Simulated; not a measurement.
# KTaO₃: electron bands by LDA, PBEsol and r²SCAN

KTaO₃ (space group Pm3̄m, No. 221), a = 3.988 Å. The same cell and path were run with LDA, PBEsol and r²SCAN. Each set has its zero at its own valence-band top.

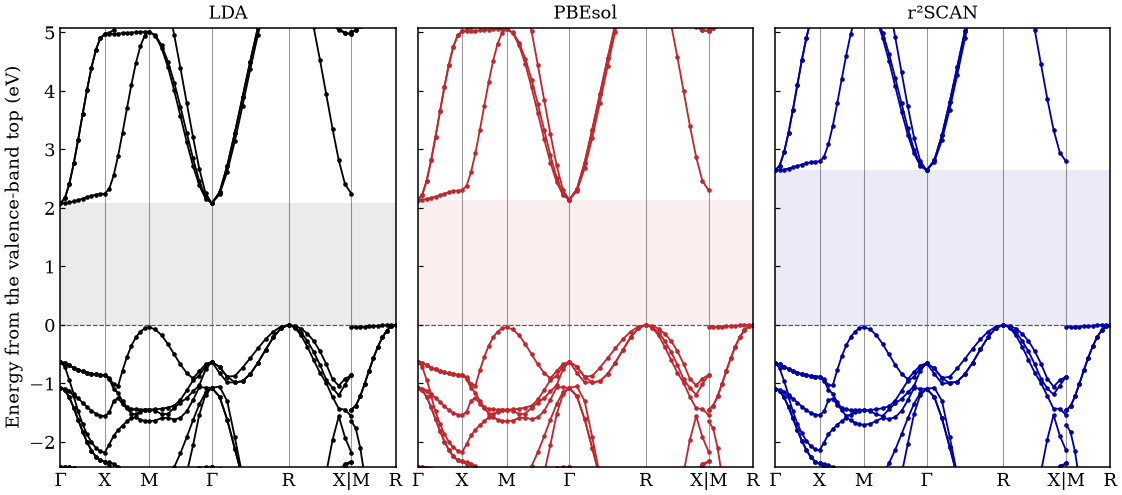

```
functional  gap on the path (eV)  smallest vertical gap (eV)  valence top  conduction bottom
       LDA                  2.08                        2.71            R                  Γ
    PBEsol                  2.14                        2.77            R                  Γ
    r²SCAN                  2.64                        3.30            R                  Γ
```

r²SCAN gives the widest gap on this path, 2.64 eV, and LDA the narrowest, 2.08 eV: 0.56 eV apart. Both band edges stay at the same points. Spin–orbit coupling is left out; with Ta in the crystal it would split and shift some of these bands, gaps included.

Unless a measurement is named, the values are calculated.

What the underlying runs cost (SCF, optical response and bands, KTaO3, 5 atoms, k-mesh 6×6×6, dense mesh 8×8×8), all on 4 threads of AMD EPYC (Zen 3), shared host:

| level | cutoff | wall time |
| --- | --- | --- |
| PBEsol | 420 eV | 29 s |
| LDA | 420 eV | 30 s |
| r2SCAN | 500 eV | 46 s |
